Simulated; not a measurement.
**Ce⁺: atomic calculation**

The cerium ion Ce⁺ in the configuration [Xe] 4f1 5d2 (4f5/2: 1, 5d3/2: 2). Computed at this level: Dirac Kohn-Sham, LDA (Slater exchange, Perdew-Wang correlation), spin-unpolarised, spherical densities, point nucleus (the in-house radial solver).

## The input
```
Z 58
configuration [Xe] 4f1 5d2
relativity Dirac
functional lda,pw
spin unpolarised
j_filling energy
nucleus point
c 137.035999084
```

Energies in input and log are in hartree, lengths in bohr.

## Output
```
1s1/2   1   2.0000       -1477.26813338
2s1/2   1   2.0000        -236.58732805
2p1/2   1   2.0000        -223.47475121
2p3/2   1   4.0000        -207.08306342
3s1/2   1   2.0000         -51.03595503
3p1/2   1   2.0000         -45.47248251
3p3/2   1   4.0000         -42.25309158
3d3/2   1   4.0000         -32.49070208
3d5/2   1   6.0000         -31.79862338
4s1/2   1   2.0000         -10.42317675
4p1/2   1   2.0000          -8.35728089
4p3/2   1   4.0000          -7.66079241
4d3/2   1   4.0000          -4.26363563
4d5/2   1   6.0000          -4.14169241
4f5/2   1   1.0000          -0.35302073
4f7/2   1   0.0000          -0.34084119
5s1/2   1   2.0000          -1.63646726
5p1/2   1   2.0000          -1.07269042
5p3/2   1   4.0000          -0.97123792
5d3/2   1   2.0000          -0.27423465
5d5/2   1   0.0000          -0.26665006
Etot -8858.3829872652
Ekin 9502.153000870088
Encl -21575.902310200167
Eh 3418.7278229307376
Exc -203.36150086586062
err 2.4061178319307574e-09
it 14
```

## Orbitals

| orbital | occupation | energy (eV) | ⟨r⟩ (bohr) | outer maximum (bohr) |
| --- | --- | --- | --- | --- |
| 1s | 2 | −40198.5 | 0.02459 | 0.0158 |
| 2s | 2 | −6437.9 | 0.1048 | 0.0893 |
| 2p1/2 | 2 | −6081.1 | 0.08798 | 0.0680 |
| 2p3/2 | 4 | −5635.0 | 0.09418 | 0.0733 |
| 3s | 2 | −1388.8 | 0.2787 | 0.255 |
| 3p1/2 | 2 | −1237.4 | 0.2683 | 0.242 |
| 3p3/2 | 4 | −1149.8 | 0.2805 | 0.253 |
| 3d3/2 | 4 | −884.117 | 0.2515 | 0.203 |
| 3d5/2 | 6 | −865.285 | 0.2553 | 0.206 |
| 4s | 2 | −283.629 | 0.6377 | 0.593 |
| 4p1/2 | 2 | −227.413 | 0.6563 | 0.603 |
| 4p3/2 | 4 | −208.461 | 0.6839 | 0.627 |
| 4d3/2 | 4 | −116.019 | 0.7392 | 0.648 |
| 4d5/2 | 6 | −112.701 | 0.7490 | 0.656 |
| 5s | 2 | −44.531 | 1.520 | 1.37 |
| 5p1/2 | 2 | −29.189 | 1.712 | 1.50 |
| 5p3/2 | 4 | −26.429 | 1.798 | 1.57 |
| 4f5/2 | 1 | −9.606 | 1.105 | 0.707 |
| 4f7/2 | 0 | −9.275 | 1.118 | 0.712 |
| 5d3/2 | 2 | −7.462 | 2.822 | 2.18 |
| 5d5/2 | 0 | −7.256 | 2.877 | 2.22 |

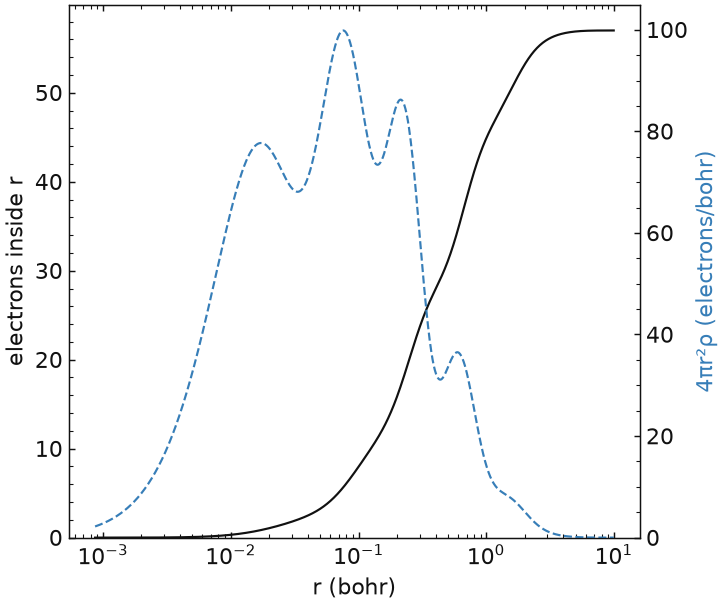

The number of electrons inside radius r (solid) and the radial density 4πr²ρ (dashed). The count levels off at 57 electrons. Half of them lie within 0.418 bohr, 90 % within 1.69 bohr and 99 % within 3.51 bohr. The radial density has minima at 0.0333, 0.141 and 0.435 bohr, where the count stands at 2.0, 11.2 and 29.0; these part the shells that the density resolves.

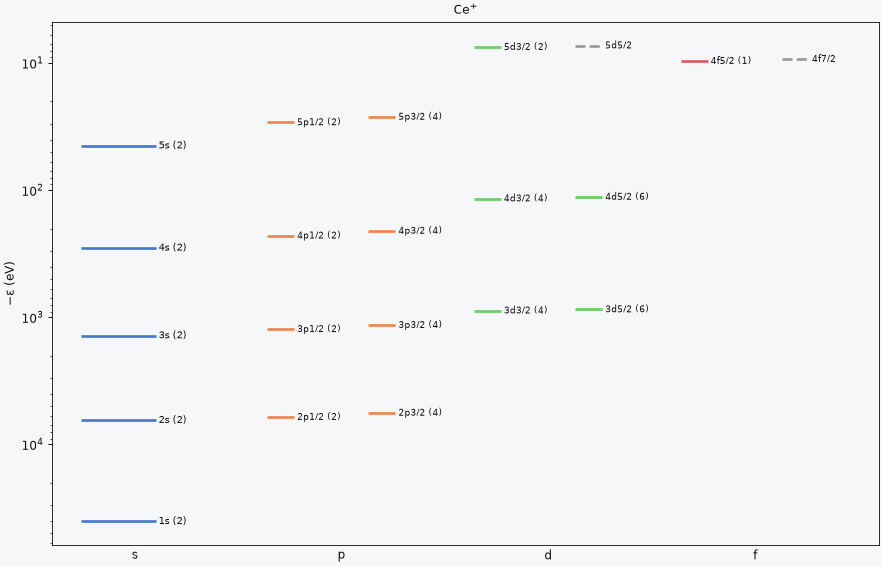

The occupied levels and a few empty ones, on a logarithmic scale of binding energy, are drawn by angular momentum (occupations in brackets, the lower j at the left of each column, empty levels dashed). The highest occupied level is 5d3/2 at −7.46 eV. The highest 4 occupied levels, from the top down, are 5d3/2 (−7.46 eV), 4f5/2 (−9.61 eV), 5p3/2 (−26.4 eV), 5p1/2 (−29.2 eV). The lowest empty level drawn is 4f7/2 at −9.27 eV, below the highest occupied one, so this filling isn't the aufbau one. Spin-orbit splittings: 5d 0.206 eV, 4f 0.331 eV, 5p 2.76 eV, 4d 3.32 eV. The order isn't aufbau: the empty 4f7/2 level lies under the highest occupied one.

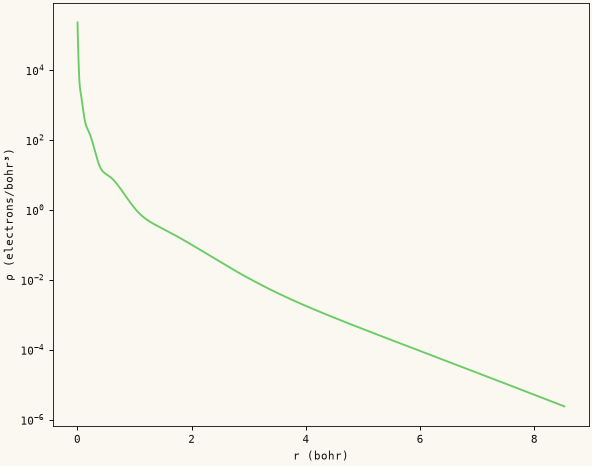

The electron density ρ(r) on a logarithmic scale. The density falls from 230000 electrons/bohr³ at the inner end (r = 0.00087 bohr) to 0.001 at r = 4.37 bohr, a common measure of the size of an atom or ion. The highest occupied orbital, 5d3/2 (⟨r⟩ = 2.82 bohr, −7.46 eV), is also the most diffuse and sets the fall-off far out: over the last part drawn ln ρ falls by 1.4 per bohr, against 2√(−2ε) = 1.5 for the pure exponential. The steps in the slope mark the shells; the radial density has its minima at 0.033, 0.14 and 0.43 bohr.

## Key numbers

- outcome: converged
- total energy: −8858.3830 hartree
- kinetic energy: 9502.1530 hartree
- electron–nucleus energy: −21575.9023 hartree
- Hartree energy: 3418.7278 hartree
- exchange–correlation energy: −203.361501 hartree
- radius at density 0.001 e/bohr³: 4.37 bohr
- SCF iterations: 14
- hardware: 1 CPU thread, shared host

The run behind this needed 0.16 s of wall time on one thread (processor not recorded).
